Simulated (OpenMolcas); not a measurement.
# Gd²⁺ among point charges: CASSCF levels and susceptibility

Aim: the splitting of the states of Gd²⁺ in the field of 8 point charges, its lowest levels with spin-orbit coupling and its magnetic susceptibility.

Program: OpenMolcas 26.06. Level of theory: state-averaged CASSCF, spin-orbit coupling by RASSI with atomic mean-field integrals. These are calculated values, not measurements, unless marked.

## 1. Starting point

```
Species                           : Gd²⁺ (gadolinium, Z = 64, 62 electrons)
Basis                             : ANO-RCC-VDZP [7s6p4d2f1g], 68 functions
Scalar Hamiltonian                : DKH2, point nucleus
Inactive shells                   : 1s 2s 2p 3s 3p 3d 4s 4p 4d 5s 5p
Active space                      : 8 electrons in 7 orbitals (4f)
Some configurations of this space : 4f⁸
Orbitals                          : optimised for the highest spin of each parity, averaged over all roots
```

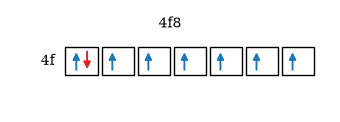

Outer shells as boxes.

The ion sits among 8 point charges of -1 e arranged as a cube (Oh), 2.49 Å from the ion.

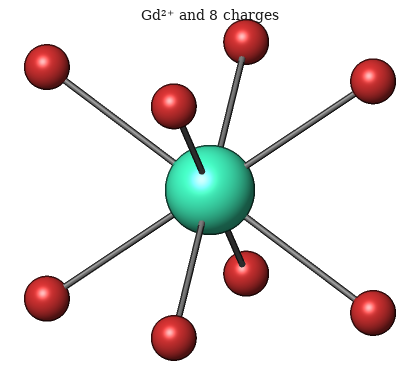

The ion and the point charges (red).

The work runs as a chain of OpenMolcas steps in one folder; each step below is one input file. Labels, J, g values, rates, χT and fits are worked out afterwards by a script from the matrices that RASSI stores. The input lists half of the charges; inversion (Group=XYZ) makes the rest.

## 2. One- and two-electron integrals

Input file a.inp:

```
&GATEWAY
Coord
1

Gd 0.0 0.0 0.0
Basis=ANO-RCC-VDZP
Group=XYZ
NoMove
AngMom=0.0 0.0 0.0
AMFI
XField
4 Angstrom 0
1.437602 1.437602 1.437602 -1.000000
1.437602 1.437602 -1.437602 -1.000000
1.437602 -1.437602 1.437602 -1.000000
1.437602 -1.437602 -1.437602 -1.000000
&SEWARD
```

Run with:

```sh
$ OMP_NUM_THREADS=1 MOLCAS_MEM=2252 MOLCAS_PROJECT=a pymolcas a.inp > a.log
```

Standard output:

```text
Basis set label: GD.ANO-RCC...7S6P4D2F1G.

      Electronic valence basis set:
      ------------------
      Associated Effective Charge  64.000000 au
      Associated Actual Charge     64.000000 au
      Nuclear Model: Point charge

      Shell  nPrim  nBasis  Cartesian Spherical Contaminant
         s      25       7        X
         p      22       6        X
         d      15       4                 X
         f      11       2                 X
         g       4       1                 X
                  Relativistic Douglas-Kroll-Hess integrals:
                    - DKH order of Hamiltonian: 2
                    - DKH order of Properties : 0
                  Atomic mean-field integrals
```

## 3. Reference wave functions, septets of even parity, 7 roots

Input file a.inp:

```
&RASSCF
FileOrb=start.orb
Symmetry=1
Spin=7
nActEl=8 0 0
Inactive=15 12
Ras2=0 7
CIRoot=7 7 1
SDav=7
CIMx=300
Iter=120 100
PrWF=0.3
OrbListing=Nothing
MaxOrb=0
>>> COPY $Project.JobIph JOB001
```

Run with:

```sh
$ OMP_NUM_THREADS=1 MOLCAS_MEM=2252 MOLCAS_PROJECT=a pymolcas a.inp > a.log
```

start.orb holds the contracted functions of the basis, ordered by shell, or the orbitals of the step before.

Standard output, cut to the lines that bear on the results:

```text
[...]
      Number of active orbitals                  7
[...]
      Spin quantum number                      3.0
[...]
      Active orbitals                            0   7
[...]
      Number of CSFs                             7
      Number of root(s) required                 7
[...]
      Convergence after 10 iterations
[...]
      Natural orbitals and occupation numbers for root  1
      sym 2:   1.000000   1.000000   1.000000   1.000000   2.000000   1.000000   1.000000
      Natural orbitals and occupation numbers for root  2
      sym 2:   1.000000   1.000000   1.000000   2.000000   1.000000   1.000000   1.000000
      Natural orbitals and occupation numbers for root  3
      sym 2:   2.000000   1.000000   1.000000   1.000000   1.000000   1.000000   1.000000
::    RASSCF root number  1 Total energy: -11264.34045967
::    RASSCF root number  2 Total energy: -11264.34045967
::    RASSCF root number  3 Total energy: -11264.34045967
::    RASSCF root number  4 Total energy: -11264.33976919
::    RASSCF root number  5 Total energy: -11264.33976919
::    RASSCF root number  6 Total energy: -11264.33976919
::    RASSCF root number  7 Total energy: -11264.33793907
```

## 4. Reference wave functions, quintets of even parity, 140 roots

Input file a.inp:

```
&RASSCF
FileOrb=start.orb
Symmetry=1
Spin=5
nActEl=8 0 0
Inactive=15 12
Ras2=0 7
CIRoot=140 140 1
SDav=140
CIMx=300
Iter=120 100
PrWF=0.3
OrbListing=Nothing
MaxOrb=0
CIOnly
>>> COPY $Project.JobIph JOB002
```

Standard output, cut to the lines that bear on the results:

```text
[...]
      Number of active orbitals                  7
[...]
      Spin quantum number                      2.0
[...]
      Active orbitals                            0   7
[...]
      Number of CSFs                           140
      Number of root(s) required               140
[...]
      Natural orbitals and occupation numbers for root  1
      sym 2:   1.227438   1.091158   1.102567   1.098435   1.071533   1.180688   1.228182
      Natural orbitals and occupation numbers for root  2
      sym 2:   1.072446   1.084445   1.229628   1.114071   1.180631   1.223352   1.095427
      Natural orbitals and occupation numbers for root  3
      sym 2:   1.229622   1.084981   1.071827   1.223154   1.180631   1.114934   1.094851
::    RASSCF root number  1 Total energy: -11264.23386279
::    RASSCF root number  2 Total energy: -11264.23386279
::    RASSCF root number  3 Total energy: -11264.23386279
[...]
::    RASSCF root number 27 Total energy: -11264.21279526
::    RASSCF root number 28 Total energy: -11264.21279526
::    RASSCF root number 29 Total energy: -11264.21256156
::    RASSCF root number 30 Total energy: -11264.21256156
```

CIOnly: the orbitals of an earlier block are kept, and only the CI is solved.

## 5. CASSCF: triplets of even parity, 162 roots

Input file a.inp:

```
&RASSCF
FileOrb=start.orb
Symmetry=1
Spin=3
nActEl=8 0 0
Inactive=15 12
Ras2=0 7
CIRoot=162 162 1
SDav=588
CIMx=300
Iter=120 100
PrWF=0.3
OrbListing=Nothing
MaxOrb=0
CIOnly
>>> COPY $Project.JobIph JOB003
```

Run with:

```sh
$ OMP_NUM_THREADS=1 MOLCAS_MEM=2252 MOLCAS_PROJECT=a pymolcas a.inp > a.log
```

Standard output, cut to the lines that bear on the results:

```text
[...]
      Number of active orbitals                  7
[...]
      Spin quantum number                      1.0
[...]
      Active orbitals                            0   7
[...]
      Number of CSFs                           588
      Number of root(s) required               162
[...]
      Natural orbitals and occupation numbers for root  1
      sym 2:   1.146689   1.102684   1.160501   1.132083   1.130813   1.166480   1.160750
      Natural orbitals and occupation numbers for root  2
      sym 2:   1.131087   1.102684   1.166516   1.146273   1.159080   1.162112   1.132248
      Natural orbitals and occupation numbers for root  3
      sym 2:   1.130625   1.102685   1.161231   1.165646   1.130902   1.160542   1.148370
::    RASSCF root number  1 Total energy: -11264.14425697
::    RASSCF root number  2 Total energy: -11264.14425697
::    RASSCF root number  3 Total energy: -11264.14425697
[...]
::    RASSCF root number 27 Total energy: -11264.13489202
::    RASSCF root number 28 Total energy: -11264.13488781
::    RASSCF root number 29 Total energy: -11264.13488781
::    RASSCF root number 30 Total energy: -11264.13488781
```

CIOnly: the orbitals of an earlier block are kept, and only the CI is solved.

## 6. State interaction with spin-orbit coupling

Input file a.inp:

```
&RASSI
NrOfJobIphs=3 7 77 26
1 2 3 4 5 6 7
1 2 3 4 5 6 7 8 9 10 11 12 13 14 15 16 17 18 19 20 21 22 23 24 25 26 27
28 29 30 31 32 33 34 35 36 37 38 39 40 41 42 43 44 45 46 47 48 49 50 51
52 53 54 55 56 57 58 59 60 61 62 63 64 65 66 67 68 69 70 71 72 73 74 75
76 77
1 2 3 4 5 6 7 8 9 10 11 12 13 14 15 16 17 18 19 20 21 22 23 24 25 26
IphNames
JOB001
JOB002
JOB003
EJob
SpinOrbit
DIPRint=1.0
SOCoupling=1000.0
Subsets=2
Property=9
'ANGMOM' 1 'ANGMOM' 2 'ANGMOM' 3 'MLTPL  1' 1 'MLTPL  1' 2 'MLTPL  1' 3
'AMFI' 1 'AMFI' 2 'AMFI' 3
SOProperty=3
'ANGMOM' 1 'ANGMOM' 2 'ANGMOM' 3
```

Standard output:

```text
SPIN-FREE ENERGIES:
  (Shifted by EMIN (a.u.) =     -11264.3404596720)

 SF State       Relative EMIN(au)   Rel lowest level(eV)    D:o, cm**(-1)      L_eff

     1             0.0000000000        0.0000000000              0.0000         3.0
     2             0.0000000000        0.0000000000              0.0000         3.0
     3             0.0000000000        0.0000000000              0.0000         3.0
     4             0.0006904791        0.0187888935            151.5426         3.0
     5             0.0006904791        0.0187888935            151.5426         3.0
     6             0.0006904791        0.0187888935            151.5426         3.0
     7             0.0025206017        0.0685890655            553.2081         3.0
     8             0.1065968834        2.9006489664          23395.3117         2.0
     9             0.1065968834        2.9006489664          23395.3117         2.0
    10             0.1065968834        2.9006489664          23395.3117         2.0
    11             0.1066203877        2.9012885503          23400.4703         2.0
    12             0.1066203877        2.9012885503          23400.4703         2.0
    13             0.1214141393        3.3038470412          26647.3235         8.0
    14             0.1214141393        3.3038470412          26647.3235         8.0
    15             0.1214141393        3.3038470412          26647.3235         8.0
    16             0.1214712511        3.3054011309          26659.8581         8.0
    17             0.1214712511        3.3054011309          26659.8581         8.0
    18             0.1217840951        3.3139140507          26728.5194         8.0
    19             0.1217840951        3.3139140507          26728.5194         8.0
    20             0.1217840951        3.3139140507          26728.5194         8.0
    21             0.1219198351        3.3176077239          26758.3109         8.0
    22             0.1219198351        3.3176077239          26758.3109         8.0
    23             0.1219198351        3.3176077239          26758.3109         8.0
    24             0.1229067436        3.3444628722          26974.9122         8.0
    25             0.1229067436        3.3444628722          26974.9122         8.0
    26             0.1229102291        3.3445577181          26975.6772         8.0
    27             0.1229102291        3.3445577181          26975.6772         8.0
    28             0.1229102291        3.3445577181          26975.6772         8.0
    29             0.1229167050        3.3447339372          26977.0985         8.0
    30             0.1272163781        3.4617340009          27920.7677         4.0
    31             0.1274705396        3.4686500882          27976.5497         4.0
    32             0.1274705396        3.4686500882          27976.5497         4.0
    33             0.1274705396        3.4686500882          27976.5497         4.0
    34             0.1276644139        3.4739256758          28019.1002         4.0
    35             0.1276644139        3.4739256758          28019.1002         4.0
    36             0.1278981114        3.4802849086          28070.3908         4.0
    37             0.1278981114        3.4802849086          28070.3908         4.0
    38             0.1278981114        3.4802849086          28070.3908         4.0
    39             0.1469481232        3.9986621385          32251.3852         5.0
    40             0.1469481232        3.9986621385          32251.3852         5.0
Eigenvalues of complex Hamiltonian:
   -----------------------------------
  (Shifted by EMIN (a.u.) =     -11264.3404596720)

 SO State       Relative EMIN(au)   Rel lowest level(eV)    D:o, cm**(-1)     J-value

     1            -0.0130450861        0.0000000000              0.0000         4.3
     2            -0.0130450861        0.0000000000              0.0000         5.3
     3            -0.0130136846        0.0008544804              6.8918         5.7
     4            -0.0130136846        0.0008544804              6.8918         2.1
     5            -0.0130136846        0.0008544804              6.8918         5.7
     6            -0.0129214441        0.0033644706             27.1363         4.8
     7            -0.0124543804        0.0160739226            129.6449         4.8
     8            -0.0124543804        0.0160739226            129.6449         4.4
     9            -0.0124543804        0.0160739226            129.6449         5.2
    10            -0.0123249112        0.0195969582            158.0601         4.7
    11            -0.0123249112        0.0195969582            158.0601         4.8
    12            -0.0123249112        0.0195969582            158.0601         4.9
    13            -0.0121988502        0.0230272521            185.7273         4.8
    14            -0.0057015668        0.1998273418           1611.7162         4.2
    15            -0.0057015668        0.1998273418           1611.7162         4.1
    16            -0.0057015668        0.1998273418           1611.7162         3.7
    17            -0.0056601714        0.2009537662           1620.8014         4.4
    18            -0.0056601714        0.2009537662           1620.8014         3.6
    19            -0.0050911924        0.2164364736           1745.6779         3.5
    20            -0.0050911924        0.2164364736           1745.6779         4.8
    21            -0.0050911924        0.2164364736           1745.6779         3.5
    22            -0.0050265905        0.2181943814           1759.8564         3.7
    23            -0.0050265905        0.2181943814           1759.8564         3.7
    24            -0.0050265905        0.2181943814           1759.8564         4.6
    25            -0.0006543633        0.3371687450           2719.4493         3.0
    26            -0.0006543633        0.3371687450           2719.4493         3.0
    27            -0.0006543633        0.3371687450           2719.4493         3.5
    28            -0.0002748497        0.3474958355           2802.7429         3.5
    29            -0.0002748497        0.3474958355           2802.7429         2.8
    30             0.0000422444        0.3561244072           2872.3371         3.7
    31             0.0000422444        0.3561244072           2872.3371         3.7
    32             0.0000422444        0.3561244072           2872.3371         1.7
    33             0.0005447776        0.3697990308           2982.6303         3.2
    34             0.0035424999        0.4513712118           3640.5543         2.4
    35             0.0037833267        0.4579244410           3693.4097         2.4
    36             0.0037833267        0.4579244410           3693.4097         2.4
    37             0.0037833267        0.4579244410           3693.4097         2.4
    38             0.0039766609        0.4631853344           3735.8417         2.0
    39             0.0039766609        0.4631853344           3735.8417         2.0
    40             0.0039766609        0.4631853344           3735.8417         3.0
    41             0.0064598553        0.5307564954           4280.8398         1.3
Weights of the five most important spin-orbit-free states for each spin-orbit state.

 SO State  Total energy (au)           Spin-free states, spin, and weights
 -------------------------------------------------------------------------------------------------------
    1        -0.013045       2 3.0  0.3395    3 3.0  0.1814    1 3.0  0.1701    6 3.0  0.1066    5 3.0  0.0965
    2        -0.013045       1 3.0  0.2906    3 3.0  0.2793    2 3.0  0.1211    4 3.0  0.1080    5 3.0  0.0936
    3        -0.013014       1 3.0  0.2924    3 3.0  0.2891    4 3.0  0.1515    5 3.0  0.0992    6 3.0  0.0713
    4        -0.013014       1 3.0  0.3154    2 3.0  0.2767    4 3.0  0.1566    6 3.0  0.0924    5 3.0  0.0730
    5        -0.013014       2 3.0  0.3048    3 3.0  0.3030    6 3.0  0.1583    5 3.0  0.1497    1 3.0  0.0447
    6        -0.012921       2 3.0  0.1697    3 3.0  0.1697    1 3.0  0.1697    6 3.0  0.1557    5 3.0  0.1557
    7        -0.012454       6 3.0  0.1758    5 3.0  0.1753    1 3.0  0.1660    7 3.0  0.1656    3 3.0  0.1243
    8        -0.012454       4 3.0  0.2024    2 3.0  0.1718    7 3.0  0.1656    1 3.0  0.1325    6 3.0  0.1165
    9        -0.012454       3 3.0  0.1800    7 3.0  0.1656    4 3.0  0.1487    5 3.0  0.1436    6 3.0  0.1341
   10        -0.012325       5 3.0  0.3700    7 3.0  0.2010    2 3.0  0.1360    1 3.0  0.1131    4 3.0  0.1098
   11        -0.012325       6 3.0  0.3732    7 3.0  0.2010    3 3.0  0.1261    1 3.0  0.1174    4 3.0  0.1104
   12        -0.012325       4 3.0  0.2788    7 3.0  0.2010    3 3.0  0.1230    5 3.0  0.1136    2 3.0  0.1075
```

Time for these steps: 62 s (1 thread, shared host).

States without spin-orbit coupling:

| state | degeneracy | E (cm-1) | free-ion L (%) |
| --- | --- | --- | --- |
| 7T1 | 3 | 0 | F (100) |
| 7T2 | 3 | 152 | F (100) |
| 7A2 | 1 | 553 | F (100) |
| 5T2 | 3 | 23395 | D (100) |
| 5E | 2 | 23400 | D (100) |
| 5T2 | 3 | 26647 | L (100) |
| 5E | 2 | 26660 | L (100) |
| 5T1 | 3 | 26729 | L (100) |
| 5T2 | 3 | 26758 | L (100) |
| 5E | 2 | 26975 | L (99) |
| 5T1 | 3 | 26976 | L (99) |
| 5A1 | 1 | 26977 | L (99) |
| 5A1 | 1 | 27921 | G (99) |
| 5T1 | 3 | 27977 | G (99) |
| 5E | 2 | 28019 | G (99) |
| 5T2 | 3 | 28070 | G (100) |
| 5T1 | 3 | 32251 | H (100) |
| 5T2 | 3 | 32288 | H (100) |
| 5E | 2 | 32519 | H (100) |
| 5T1 | 3 | 32544 | H (100) |

With spin-orbit coupling:

```json
{"E (cm-1)": "0.0", "Degeneracy": "2", "Label": "E", "2S+1": "7", "J": "6.00", "abs mJ (%)": "0 (44)"}
{"E (cm-1)": "6.9", "Degeneracy": "3", "Label": "T2", "2S+1": "7", "J": "6.00", "abs mJ (%)": "1 (54)"}
{"E (cm-1)": "27.1", "Degeneracy": "1", "Label": "A2", "2S+1": "7", "J": "6.00", "abs mJ (%)": "2 (69)"}
{"E (cm-1)": "129.6", "Degeneracy": "3", "Label": "T2", "2S+1": "7", "J": "5.99", "abs mJ (%)": "5 (41)"}
{"E (cm-1)": "158.1", "Degeneracy": "3", "Label": "T1", "2S+1": "7", "J": "5.99", "abs mJ (%)": "4 (33)"}
{"E (cm-1)": "185.7", "Degeneracy": "1", "Label": "A1", "2S+1": "7", "J": "5.99", "abs mJ (%)": "4 (87)"}
{"E (cm-1)": "1612", "Degeneracy": "3", "Label": "T1", "2S+1": "7", "J": "5.00", "abs mJ (%)": "3 (54)"}
{"E (cm-1)": "1621", "Degeneracy": "2", "Label": "E", "2S+1": "7", "J": "5.00", "abs mJ (%)": "2 (50)"}
{"E (cm-1)": "1746", "Degeneracy": "3", "Label": "T1", "2S+1": "7", "J": "5.00", "abs mJ (%)": "5 (35)"}
{"E (cm-1)": "1760", "Degeneracy": "3", "Label": "T2", "2S+1": "7", "J": "5.00", "abs mJ (%)": "2 (33)"}
{"E (cm-1)": "2719", "Degeneracy": "3", "Label": "T2", "2S+1": "7", "J": "4.00", "abs mJ (%)": "3 (58)"}
{"E (cm-1)": "2803", "Degeneracy": "2", "Label": "E", "2S+1": "7", "J": "4.00", "abs mJ (%)": "2 (50)"}
{"E (cm-1)": "2872", "Degeneracy": "3", "Label": "T1", "2S+1": "7", "J": "3.99", "abs mJ (%)": "1 (58)"}
{"E (cm-1)": "2983", "Degeneracy": "1", "Label": "A1", "2S+1": "7", "J": "3.99", "abs mJ (%)": "0 (58)"}
{"E (cm-1)": "3641", "Degeneracy": "1", "Label": "A2", "2S+1": "7", "J": "3.00", "abs mJ (%)": "2 (100)"}
{"E (cm-1)": "3693", "Degeneracy": "3", "Label": "T2", "2S+1": "7", "J": "2.98", "abs mJ (%)": "1 (42)"}
{"E (cm-1)": "3736", "Degeneracy": "3", "Label": "T1", "2S+1": "7", "J": "3.00", "abs mJ (%)": "3 (41)"}
{"E (cm-1)": "4281", "Degeneracy": "2", "Label": "E", "2S+1": "7", "J": "2.00", "abs mJ (%)": "2 (50)"}
{"E (cm-1)": "4468", "Degeneracy": "3", "Label": "T2", "2S+1": "7", "J": "2.06", "abs mJ (%)": "1 (66)"}
{"E (cm-1)": "4841", "Degeneracy": "3", "Label": "T1", "2S+1": "7", "J": "1.07", "abs mJ (%)": "1 (66)"}
{"E (cm-1)": "5062", "Degeneracy": "1", "Label": "A1", "2S+1": "7", "J": "0.14", "abs mJ (%)": "0 (100)"}
{"E (cm-1)": "22072", "Degeneracy": "3", "Label": "T2", "2S+1": "5", "J": "4.00", "abs mJ (%)": "3 (58)"}
{"E (cm-1)": "22094", "Degeneracy": "2", "Label": "E", "2S+1": "5", "J": "4.00", "abs mJ (%)": "2 (50)"}
{"E (cm-1)": "22100", "Degeneracy": "3", "Label": "T1", "2S+1": "5", "J": "4.00", "abs mJ (%)": "1 (58)"}
```

The table of states holds 20 of 43 computed; the rest, higher up, is left out.

Powder χT (cm³ K/mol): 4.32 at 2 K, 8.06 at 5 K, 9.60 at 10 K, 10.32 at 20 K, 10.99 at 50 K, 11.45 at 100 K, 11.62 at 150 K, 11.69 at 200 K, 11.73 at 250 K, 11.76 at 300 K.

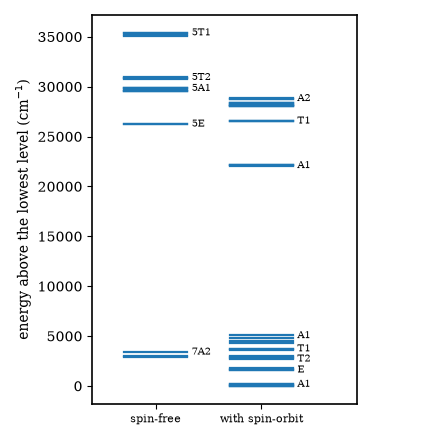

The states in the field without (left) and with (right) spin-orbit coupling.

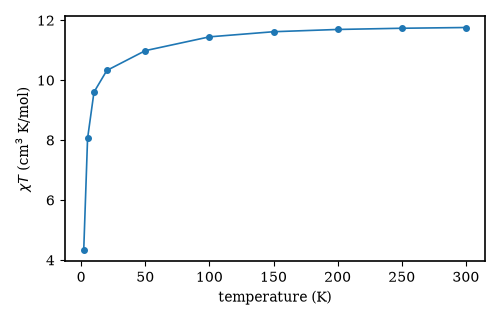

χT against temperature.

Stevens parameters of the J = 6 multiplet, 186 cm⁻¹ wide (cm⁻¹): B40 = -1.272e-02, B44 = -6.371e-02, B60 = -3.574e-06, B64 = 7.278e-05.

Orbitals of the lowest block (energies include the constant potential of the surroundings):

| shell | space | energy (hartree) | mean occupation | ⟨r²⟩ (bohr²) |
| --- | --- | --- | --- | --- |
| 1s | inactive | -1851.8063 | 2.000 | 0.000621 |
| 2s | inactive | -309.0559 | 2.000 | 0.0102 |
| 2p | inactive | -275.2908 | 6.000 | 0.00822 |
| 3s | inactive | -69.1717 | 2.000 | 0.0677 |
| 3p | inactive | -58.4268 | 6.000 | 0.0679 |
| 3d | inactive | -43.9381 | 10.000 | 0.0573 |
| 4s | inactive | -13.5639 | 2.000 | 0.347 |
| 4p | inactive | -9.9191 | 6.000 | 0.391 |
| 4d | inactive | -4.7020 | 10.000 | 0.477 |
| 4f | RAS2 |  | 8.000 | 0.967 |
| 5s | inactive | -0.8461 | 2.000 | 2.16 |
| 5p | inactive | 0.1110 | 6.000 | 2.96 |

## 7. Results

| quantity | value |
| --- | --- |
| method | CASSCF |
| spin-free ground state | 7T1, 3-fold in its orbital part |
| first state of the same spin within the active space | 7T2 at 152 cm⁻¹ |
| lowest level | 2-fold E, g = 0.00, 0.00, 0.00 |
| next level | 6.9 cm⁻¹ |
| χT at 300 K | 11.76 cm³ K/mol |
| effective moment at 300 K | 9.70 μB |

In words: The spin-free ground state (7T1) comes to 100 % from free-ion F terms and keeps the highest spin of the shell. The quintets, triplets rest on orbitals optimised for another spin in at least one step, which raises them against the optimised states. Not all states of the active space went into the spin-orbit step. The free ion's ground configuration, as NIST lists it, lies outside this active space, so the lowest level here need not be the ground level. High states of lower spin are left out of the spin-orbit mixing, and CASSCF puts spin-flip levels too high. This is an electrostatic model: the charges have no orbitals.

The OpenMolcas run behind this took 62 s on one thread (processor not recorded).
